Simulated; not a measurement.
# WC (Qusongite, P-6m2): phonons up a ladder of methods, part 2 of 3

Wanted: the same phonon run on WC (Qusongite, P-6m2) at several levels of theory.

DFT PBEsol, scalar-relativistic, plane waves, PAW (the session's first sound run).

So far. Step 3 (Relaxing to small forces for the phonons): The forces vanish by symmetry and the pressure is -0.004 GPa, within the tolerances set. The cell now holds 10.29 Å³/atom.

## 4. Phonons at this level, cutoff 420 eV, spin none

Phonons at the base level, against which the other rungs are read.

The input, input.yaml:

```yaml
crystal:
  lattice:
    - [2.898410198, 0.0, 0.0]
    - [-1.449205099, 2.5100968621, 0.0]
    - [0.0, 0.0, 2.8277797076]
  atoms:
    - { symbol: W, position: [0.0, 0.0, 0.0] }
    - { symbol: C, position: [0.6666666667, 0.3333333333, 0.5] }
kpoints:
  mp_grid: { grid: [18, 18, 16] }
hamiltonian:
  xc: pbesol
scf:
  occupations: { method: methfessel_paxton, width: 0.2 }
output:
  eigenvalues: true
phonons:
  method: dfpt
```

Run with:

```bash
> dft run input.yaml --threads 4 --pin off --max-ram 16384MiB --backend cpu --events-out ev --progress --plain --runs-dir out
```

Numbers of over 12 decimals in the logs are rounded to 6 here.

Output:

```text
zone centre: on kpoints.mp_grid the ground state, and the responses unless they are solved on pairs of k-points, stand on 819 of the mesh's 5184 k-points, reduced under 4 symmetry operations, with k and −k counted as one. Each operation leaves every solved displacement unchanged or reverses it
[...]
Crystal: 2 atoms, lattice volume = 20.573 Å³
Basis set: ecut = 420 eV, 405 PW (Γ), exchange–correlation on 40×40×40 points (8 copies of the dense FFT grid, shifted against one another)
Bands: 13, of which v1, the nominal top of the filled ones, is band 9 counted from 1 (8 counted from 0)
Symmetry: 12 space group operations
k-points: 819 of 5184 (irreducible under 4 space group operations, time reversal used)
[...]
SCF iter   1: F=—  HF=-10503.733395 eV  |F-HF|=—  |Δ(HF+E_count)|=         —  Δρ=1.22e-2  dr2=2.57e-2  ethr=1.77e-3  ⟨swp⟩=5.2  Hψ=52391  notcnv=0
[...]
SCF iter   7: F=-10503.729494 eV  HF=-10503.729494 eV  |F-HF|=7.28e-12  |Δ(HF+E_count)|=  1.55e-10  S|Δr|=    0.00e0  Δρ=1.81e-7  dr2=5.17e-12  ethr=1.00e-12  ⟨swp⟩=6.9  Hψ=49686  notcnv=0
the search or the solves at the SCF's close seem to have found levels that the self-consistency loop had missed (the run counts 3). By its estimate they hold under 1e-12 electrons; where the run keeps them, the occupations were computed again with them
SCF 1 converged in 7 iterations: F = -10503.729494 eV  dr2 = 5.17e-12
[...]
DFPT response loops at Γ: preconditioner auto → Kerker (q_TF=auto, 2.668 Å⁻¹) (partly filled bands, converged f_vac=0.000); β = 1.00, the filter's whole step (`scf.mixing.beta` (0.50) is not read by the response loops under this deck's `scf.mixing.preconditioner`; to damp them name `kerker` or `kerker_dos`, under which they read `scf.mixing.beta`, and type it under 1.00, their step now; both keys bind the ground state too); Broyden in place of MSR1
SCF converged after 7 iterations
[...]
Free energy (F): -10503.729494 eV
[...]
Internal energy: -10503.729350 eV  (E = F + TS)
E sigma→0 (E₀):  -10503.729458 eV
Entropy (-TS):   -0.000144 eV (-0.072 meV/atom)
Fermi energy:    20.640585 eV
[...]
--- Band table (eV; the first three rows and the last of 819) ---
  k-point 0: bands = [... 5 lower, 16.2617, 17.2661, 17.2661, 20.7615, 23.9038, 23.9038, 26.3322, 26.3322]
  k-point 1: bands = [... 5 lower, 16.2203, 17.3102, 17.3102, 20.7413, 23.5485, 23.5485, 26.5523, 26.5523]
  k-point 2: bands = [... 5 lower, 16.0457, 17.4395, 17.4395, 20.7710, 22.8014, 22.8014, 26.8663, 26.8663]
  k-point 818: bands = [... 5 lower, 14.2117, 14.8468, 18.6567, 19.3699, 25.7516, 26.1378, 26.7461, 30.3140]
--- Phonons (Γ-DFPT): 4 representative perturbations + reference, on 819 of 5184 k-points (Σ response iterations 12) ---
  k mesh reduced under 4 symmetry operations, with k and −k counted as one. Each operation leaves every solved displacement unchanged or reverses it
  ASR residual: 1.229e-4 → 0.000e0 eV/Å²; symmetrization residual: 2.290e-6 eV/Å²
  ASR residual per site (eV/Å²): 1.23e-4 1.17e-4
  Γ frequencies (cm⁻¹): 0.00 0.00 0.00 592.11 616.40 616.40
  non-analytic LO–TO correction: not included (Born effective charges unavailable; polar crystals: no LO–TO splitting at Γ)
```

It took 25 s on 4 threads of Arm Neoverse V1, shared host; peak memory 0.89 GiB; 94 s of CPU time.

In the SCF lines HF is the Harris–Foulkes energy and dr2 the Hartree energy of the density residual, in eV; the loop may stop once dr2 is under the threshold and the program's other checks hold. Hψ counts applications of the Hamiltonian.

Numbers from this step:

- sum-rule residual before enforcement: 1.23e-4 eV/Å²
- point group: -6m2
- highest optical mode at the zone centre (no LO-TO term): 616.4 cm⁻¹
- lowest optical zone-centre mode: 592.1 cm⁻¹

Patterns of degenerate modes are one choice out of their space. The modes at Γ (shares of kinetic energy by element, %):

| mode | frequency (cm⁻¹) | symmetry | W % | C % |
| --- | --- | --- | --- | --- |
| 1 | 0.0 | acoustic | 94 | 6 |
| 2 | 0.0 | acoustic | 94 | 6 |
| 3 | 0.0 | acoustic | 94 | 6 |
| 4 | 592.1 | A2'' | 6 | 94 |
| 5 | 616.4 | E' | 6 | 94 |
| 6 | 616.4 | E' | 6 | 94 |

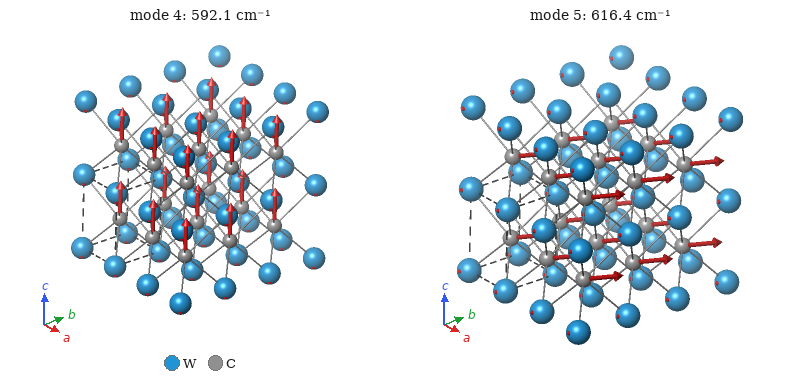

Displacement patterns of modes 4 and 5 at Γ; arrows are exaggerated. Bonds to atoms that aren't drawn are left out. 3×3×2 cells are drawn. Some periodic images of atoms are drawn too.

Acoustic zeros apart, the lowest mode solved is real, 592 cm⁻¹.

## 5. Relaxation at the next level, cutoff 420 eV, spin none

LDA is the simplest rung. It overbinds, so a smaller cell is to be expected. The cell is relaxed at this level first, starting from the base cell; the level goes from PBEsol, PAW to LDA, PAW.

This step: DFT LDA, scalar-relativistic, plane waves, PAW.

input.yaml, the sections that differ from step 4:

```yaml
hamiltonian:
  xc: lda
output:
  forces: true
  stress: true
  eigenvalues: true
relax:
  adjacent_minimum: "off"
  f_tol: 0.001
  max_steps: 60
  cell: { stress_tol: 0.01 }
# crystal, kpoints, scf: as in step 4
# phonons: removed
```

Output:

```text
[...]
Crystal: 2 atoms, lattice volume = 20.573 Å³
Basis set: ecut = 420 eV, 405 PW (Γ)
Bands: 13, of which v1, the nominal top of the filled ones, is band 9 counted from 1 (8 counted from 0)
Symmetry: 12 space group operations
[...]
k-points: 333 of 5184 (time reversal used)
[...]
k-point 332: bands = [... 5 lower, 13.4078, 15.3703, 19.2902, 20.1732, 25.3532, 27.5159, 28.6362, 30.2015]
--- Relaxed structure (6 steps of the walk, 6 accepted, 2 SCFs on fresh bases) ---
[...]
cell:  # Å, volume = 20.2527 Å³
    - [2.883605, 0, 0]
    - [-1.441802, 2.497275, -4.8951104529817755e-19]
    - [0, -5.514645356730735e-19, 2.812421]
  atoms:
    - { symbol: W, position: [-3.700743415524895e-17, 0, 0] }
    - { symbol: C, position: [0.666667, 0.333333, 0.5] }
[key lines of the parts left out:]
SCF converged after 4 iterations
Free energy (F): -10373.339879 eV
Fermi energy:    20.833551 eV
P = ⅓ Tr σ = -0.0005 GPa (-0.005 kbar)
```

Wall time 21 s (4 threads); peak memory 0.47 GiB; 79 s of CPU time.

The steps of the relaxation:

| step | energy less that of the first step (eV) | largest force component (eV/Å) | pressure (GPa) | volume (Å³) |
| --- | --- | --- | --- | --- |
| 1 | 0.0000 | 0.0000 | -6.46 | 20.57 |
| 2 | -0.0053 | 0.0000 | 3.66 | 20.08 |
| 3 | -0.0070 | 0.0000 | 0.09 | 20.26 |
| 4 | -0.0072 | 0.0000 | 0.01 | 20.25 |
| 5 | -0.0072 | 0.0000 | 0.00 | 20.25 |
| 6* | -0.0066 | 0.0000 | -0.04 | 20.25 |
| 7 | -0.0066 | 0.0000 | 0.00 | 20.25 |
| 8* | -0.0066 | 0.0000 | 0.00 | 20.25 |

Relaxation steps marked * repeat the geometry before them on a plane-wave basis chosen anew for their cell, so energy and pressure can jump there.

The run keeps the 12 symmetry operations that it works with, so distortions that break them were not tested.

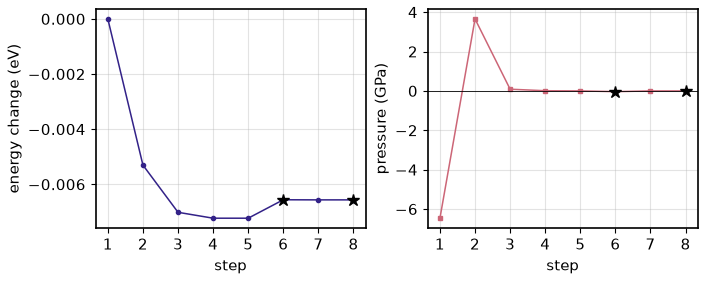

Energy and pressure along the relaxation. Stars mark steps on a basis chosen anew.

| conventional cell, symmetrised | before | after | change |
| --- | --- | --- | --- |
| a (Å) | 2.898 | 2.884 | -0.5 % |
| b (Å) | 2.898 | 2.884 | -0.5 % |
| c (Å) | 2.828 | 2.812 | -0.5 % |
| volume (Å³/atom) | 10.29 | 10.13 | -1.6 % |

The relaxed structure:

```xyz
2
Lattice="2.8836 0.0000 0.0000 -1.4418 2.4973 0.0000 0.0000 0.0000 2.8124" Properties=species:S:1:pos:R:3 pbc="T T T"
W     0.0000    0.0000    0.0000
C     1.4418    0.8324    1.4062
```

This step gave:

* pressure: -4.52e-4 GPa
* volume per atom: 10.13 Å³

The volume is 10.13 Å³/atom, -1.6 % against the base level.

The cell shrank by 1.6 % in volume.

## 6. Phonons at this level, cutoff 420 eV, spin none (run 2)

Phonons at this level's own cell.

input.yaml, the sections that differ from step 5:

```yaml
crystal:
  lattice:
    - [2.8836047631, 0.0, 0.0]
    - [-1.4418023816, 2.4972749794, 0.0]
    - [0.0, 0.0, 2.8124214475]
  atoms:
    - { symbol: W, position: [0.0, 0.0, 0.0] }
    - { symbol: C, position: [0.6666666667, 0.3333333333, 0.5] }
output:
  eigenvalues: true
phonons:
  method: dfpt
# kpoints, hamiltonian, scf: as in step 5
# relax: removed
```

Output:

```text
[...]
Crystal: 2 atoms, lattice volume = 20.253 Å³
Basis set: ecut = 420 eV, 405 PW (Γ), exchange–correlation on 40×40×40 points (8 copies of the dense FFT grid, shifted against one another)
Bands: 13, of which v1, the nominal top of the filled ones, is band 9 counted from 1 (8 counted from 0)
Symmetry: 12 space group operations
k-points: 819 of 5184 (irreducible under 4 space group operations, time reversal used)
[...]
k-point 2: bands = [... 5 lower, 16.1794, 17.5573, 17.5573, 20.9625, 23.0000, 23.0000, 27.1004, 27.1004]
  k-point 818: bands = [... 5 lower, 14.3087, 14.9979, 18.8699, 19.5555, 26.0158, 26.4143, 27.0876, 30.5968]
[...]
ASR residual: 2.911e-5 → 0.000e0 eV/Å²; symmetrization residual: 2.928e-6 eV/Å²
  ASR residual per site (eV/Å²): 2.91e-5 2.64e-5
  Γ frequencies (cm⁻¹): 0.00 0.00 0.00 601.35 626.90 626.90
[...]
[key lines of the parts left out:]
SCF converged after 8 iterations
Free energy (F): -10373.339880 eV
Fermi energy:    20.833551 eV
```

Elapsed: 25 s, on 4 threads; peak memory 0.87 GiB.

Patterns of degenerate modes are one choice out of their space. Modes at Γ, with each element's share of the kinetic energy:

| mode | frequency (cm⁻¹) | symmetry | W % | C % |
| --- | --- | --- | --- | --- |
| 1 | 0.0 | acoustic | 94 | 6 |
| 2 | 0.0 | acoustic | 94 | 6 |
| 3 | 0.0 | acoustic | 94 | 6 |
| 4 | 601.4 | A2'' | 6 | 94 |
| 5 | 626.9 | E' | 6 | 94 |
| 6 | 626.9 | E' | 6 | 94 |

The highest optical mode at the zone centre (no LO-TO term) is 626.9 cm⁻¹, +10.5 cm⁻¹ against the base run, at a volume -1.6 % from the base. Acoustic zeros apart, the lowest mode solved is real, 601 cm⁻¹.

## 7. Relaxation at the next level, cutoff 420 eV, spin none (run 2)

PBE is the common GGA; it tends to give cells a little large. The cell is relaxed at this level first, starting from the base cell; the level goes from PBEsol, PAW to PBE, PAW.

This step: DFT PBE, scalar-relativistic, plane waves, PAW.

The input, input.yaml:

```yaml
crystal:
  lattice:
    - [2.898410198, 0.0, 0.0]
    - [-1.449205099, 2.5100968621, 0.0]
    - [0.0, 0.0, 2.8277797076]
  atoms:
    - { symbol: W, position: [0.0, 0.0, 0.0] }
    - { symbol: C, position: [0.6666666667, 0.3333333333, 0.5] }
kpoints:
  mp_grid: { grid: [18, 18, 16] }
hamiltonian:
  xc: pbe
scf:
  occupations: { method: methfessel_paxton, width: 0.2 }
output:
  forces: true
  stress: true
  eigenvalues: true
relax:
  adjacent_minimum: "off"
  f_tol: 0.001
  max_steps: 60
  cell: { stress_tol: 0.01 }
```

Output:

```text
[...]
Crystal: 2 atoms, lattice volume = 20.573 Å³
Basis set: ecut = 420 eV, 405 PW (Γ), exchange–correlation on 40×40×40 points (8 copies of the dense FFT grid, shifted against one another)
Bands: 13, of which v1, the nominal top of the filled ones, is band 9 counted from 1 (8 counted from 0)
Symmetry: 12 space group operations
[...]
k-points: 333 of 5184 (time reversal used)
[...]
k-point 332: bands = [... 5 lower, 13.1557, 14.9060, 18.6396, 19.6107, 24.5677, 26.4745, 27.6979, 29.2488]
--- Relaxed structure (6 steps of the walk, 6 accepted, 2 SCFs on fresh bases) ---
[...]
cell:  # Å, volume = 21.0493 Å³
    - [2.921764, 0, 0]
    - [-1.460882, 2.530322, 6.930624014356372e-19]
    - [0, 7.8077775582644585e-19, 2.847191]
  atoms:
    - { symbol: W, position: [-3.700743415524894e-17, 0, 0] }
    - { symbol: C, position: [0.666667, 0.333333, 0.500000] }
[key lines of the parts left out:]
SCF converged after 4 iterations
Free energy (F): -10636.058883 eV
Fermi energy:    20.246333 eV
P = ⅓ Tr σ = -0.0006 GPa (-0.006 kbar)
```

Run time: 21 s. Hardware: 4 threads; peak memory 0.43 GiB.

Relaxation path:

| step | energy less that of the first step (eV) | largest force component (eV/Å) | pressure (GPa) | volume (Å³) |
| --- | --- | --- | --- | --- |
| 1 | 0.0000 | 0.0000 | 9.22 | 20.57 |
| 2 | -0.0061 | 0.0000 | -4.44 | 21.32 |
| 3 | -0.0121 | 0.0000 | -0.57 | 21.07 |
| 4 | -0.0124 | 0.0000 | 0.02 | 21.05 |
| 5 | -0.0124 | 0.0000 | 0.00 | 21.05 |
| 6* | -0.0134 | 0.0000 | 0.04 | 21.05 |
| 7 | -0.0134 | 0.0000 | 0.00 | 21.05 |
| 8* | -0.0134 | 0.0000 | 0.00 | 21.05 |

Relaxation steps marked * repeat the geometry before them on a plane-wave basis chosen anew for their cell, so energy and pressure can jump there.

Forces are held to the 12 operations that the run works with; a distortion that breaks them can't arise in this run.

| conventional cell, symmetrised | before | after | change |
| --- | --- | --- | --- |
| a (Å) | 2.898 | 2.922 | +0.8 % |
| b (Å) | 2.898 | 2.922 | +0.8 % |
| c (Å) | 2.828 | 2.847 | +0.7 % |
| volume (Å³/atom) | 10.29 | 10.52 | +2.3 % |

Final coordinates:

```cif
data_structure
_symmetry_space_group_name_H-M 'P 1'
_symmetry_Int_Tables_number 1
_cell_length_a 2.9218
_cell_length_b 2.9218
_cell_length_c 2.8472
_cell_angle_alpha 90.000
_cell_angle_beta 90.000
_cell_angle_gamma 120.000
_cell_volume 21.05
loop_
_atom_site_label
_atom_site_type_symbol
_atom_site_fract_x
_atom_site_fract_y
_atom_site_fract_z
_atom_site_occupancy
W1 W 0.00000 0.00000 0.00000 1
C2 C 0.66667 0.33333 0.50000 1
```

The volume is 10.52 Å³/atom, +2.3 % against the base level.

## 8. Phonons at this level, cutoff 420 eV, spin none (run 3)

Phonons at this level's own cell.

input.yaml, the sections that differ from step 7:

```yaml
crystal:
  lattice:
    - [2.9217641751, 0.0, 0.0]
    - [-1.4608820875, 2.5303219995, 0.0]
    - [0.0, 0.0, 2.8471905616]
  atoms:
    - { symbol: W, position: [0.0, 0.0, 0.0] }
    - { symbol: C, position: [0.6666666667, 0.3333333333, 0.5] }
output:
  eigenvalues: true
phonons:
  method: dfpt
# kpoints, hamiltonian, scf: as in step 7
# relax: removed
```

Output:

```text
[...]
Crystal: 2 atoms, lattice volume = 21.049 Å³
Basis set: ecut = 420 eV, 405 PW (Γ), exchange–correlation on 40×40×40 points (8 copies of the dense FFT grid, shifted against one another)
Bands: 13, of which v1, the nominal top of the filled ones, is band 9 counted from 1 (8 counted from 0)
Symmetry: 12 space group operations
k-points: 819 of 5184 (irreducible under 4 space group operations, time reversal used)
[...]
k-point 2: bands = [... 5 lower, 15.7830, 17.1291, 17.1291, 20.3630, 22.3583, 22.3583, 26.3075, 26.3075]
  k-point 818: bands = [... 5 lower, 13.9990, 14.5575, 18.2515, 19.0118, 25.1890, 25.5649, 26.1244, 29.6441]
[...]
ASR residual: 8.036e-5 → 0.000e0 eV/Å²; symmetrization residual: 4.422e-6 eV/Å²
  ASR residual per site (eV/Å²): 8.04e-5 2.43e-5
  Γ frequencies (cm⁻¹): 0.00 0.00 0.00 567.19 597.78 597.78
[...]
[key lines of the parts left out:]
SCF converged after 7 iterations
Free energy (F): -10636.058883 eV
Fermi energy:    20.246333 eV
```

Run time: 26 s. Hardware: 4 threads; peak memory 0.9 GiB; 95 s of CPU time.

Patterns of degenerate modes are one choice out of their space. Modes at Γ, with each element's share of the kinetic energy:

| mode | frequency (cm⁻¹) | symmetry | W % | C % |
| --- | --- | --- | --- | --- |
| 1 | 0.0 | acoustic | 94 | 6 |
| 2 | 0.0 | acoustic | 94 | 6 |
| 3 | 0.0 | acoustic | 94 | 6 |
| 4 | 567.2 | A2'' | 6 | 94 |
| 5 | 597.8 | E' | 6 | 94 |
| 6 | 597.8 | E' | 6 | 94 |

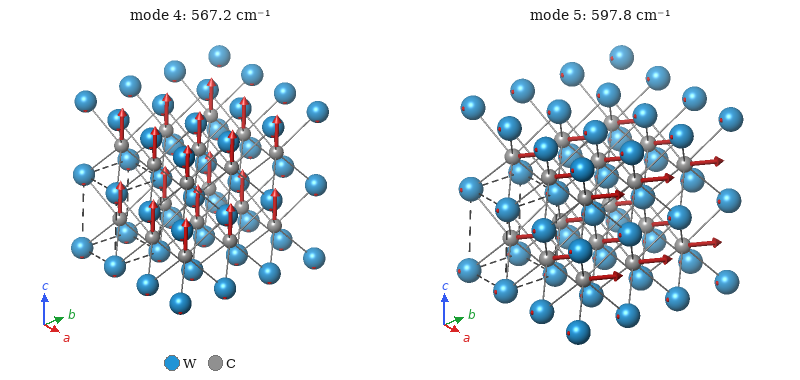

Displacement patterns of modes 4 and 5 at Γ; arrows are exaggerated. Bonds to atoms that aren't drawn are left out. 3×3×2 cells are drawn. Some periodic images of atoms are drawn too.

The highest optical mode at the zone centre (no LO-TO term) is 597.8 cm⁻¹, -18.6 cm⁻¹ against the base run, at a volume +2.3 % from the base. Acoustic zeros apart, the lowest mode solved is real, 567 cm⁻¹.

## 9. Relaxation at the next level, cutoff 420 eV, spin none (run 3)

PBE is the common GGA; it tends to give cells a little large. A dispersion correction is added, which pulls weakly bound parts together and so changes the cell and the soft modes. The cell is relaxed at this level first, starting from the base cell; the level goes from PBEsol, PAW to PBE+D3(BJ), PAW. More than one thing changes, so a shift can't be laid on one alone.

This step: DFT PBE+D3(BJ), scalar-relativistic, plane waves, PAW.

The input, input.yaml:

```yaml
crystal:
  lattice:
    - [2.898410198, 0.0, 0.0]
    - [-1.449205099, 2.5100968621, 0.0]
    - [0.0, 0.0, 2.8277797076]
  atoms:
    - { symbol: W, position: [0.0, 0.0, 0.0] }
    - { symbol: C, position: [0.6666666667, 0.3333333333, 0.5] }
kpoints:
  mp_grid: { grid: [18, 18, 16] }
hamiltonian:
  xc: pbe
  dispersion: d3bj
scf:
  occupations: { method: methfessel_paxton, width: 0.2 }
output:
  forces: true
  stress: true
  eigenvalues: true
relax:
  adjacent_minimum: "off"
  f_tol: 0.001
  max_steps: 60
  cell: { stress_tol: 0.01 }
```

Output:

```text
[...]
Crystal: 2 atoms, lattice volume = 20.573 Å³
Basis set: ecut = 420 eV, 405 PW (Γ), exchange–correlation on 40×40×40 points (8 copies of the dense FFT grid, shifted against one another)
Bands: 13, of which v1, the nominal top of the filled ones, is band 9 counted from 1 (8 counted from 0)
Symmetry: 12 space group operations
[...]
k-points: 333 of 5184 (time reversal used)
[...]
k-point 332: bands = [... 5 lower, 13.4404, 15.2770, 19.0853, 20.0357, 25.1221, 27.1244, 28.3315, 29.8889]
--- Relaxed structure (5 steps of the walk, 4 accepted, 1 SCFs on fresh bases) ---
[...]
cell:  # Å, volume = 20.6595 Å³
    - [2.901912, 0, 0]
    - [-1.450956, 2.513129, 1.3904096469664147e-19]
    - [0, 1.5663826541291488e-19, 2.832829]
  atoms:
    - { symbol: W, position: [-3.700743415524894e-17, 0, 0] }
    - { symbol: C, position: [0.666667, 0.333333, 0.5] }
[key lines of the parts left out:]
SCF converged after 5 iterations
Free energy (F): -10636.978167 eV
Fermi energy:    20.690737 eV
P = ⅓ Tr σ = 0.0075 GPa (0.075 kbar)
```

It took 15 s on 4 threads; peak memory 0.43 GiB; 58 s of CPU time.

Relaxation path:

| step | energy less that of the first step (eV) | largest force component (eV/Å) | pressure (GPa) | volume (Å³) |
| --- | --- | --- | --- | --- |
| 1 | 0.0000 | 0.0000 | 1.73 | 20.57 |
| 2 | -0.0001 | 0.0000 | -0.80 | 20.70 |
| 3 | -0.0003 | 0.0000 | 0.01 | 20.66 |
| 4 | -0.0003 | 0.0000 | 0.01 | 20.66 |
| 5 | -0.0003 | 0.0000 | 0.00 | 20.66 |
| 6* | -0.0005 | 0.0000 | 0.01 | 20.66 |

Relaxation steps marked * repeat the geometry before them on a plane-wave basis chosen anew for their cell, so energy and pressure can jump there. Relaxation step 4 was tried and not accepted.

The run keeps the 12 symmetry operations that it works with, so distortions that break them were not tested.

| conventional cell, symmetrised | before | after | change |
| --- | --- | --- | --- |
| a (Å) | 2.898 | 2.902 | +0.1 % |
| b (Å) | 2.898 | 2.902 | +0.1 % |
| c (Å) | 2.828 | 2.833 | +0.2 % |
| volume (Å³/atom) | 10.29 | 10.33 | +0.4 % |

Final coordinates:

```
W C
1.0
     2.90191    0.00000    0.00000
    -1.45096    2.51313    0.00000
     0.00000    0.00000    2.83283
W C
1 1
Cartesian
  0.0000 0.0000 0.0000
  1.4510 0.8377 1.4164
```

The volume is 10.33 Å³/atom, +0.4 % against the base level.

The cell grew by 0.4 % in volume.

(Continued in part 3 of 3.)

[Logs are printed without paths, hosts, clocks, repeated set-up lines and the standing remarks that a program may print on its own settings, such as how far it seeks lower states.]

[Hosts, paths, dates, database ids (printed as entryN), source tags and the programs' standing remarks are cut or masked in the printed files.]
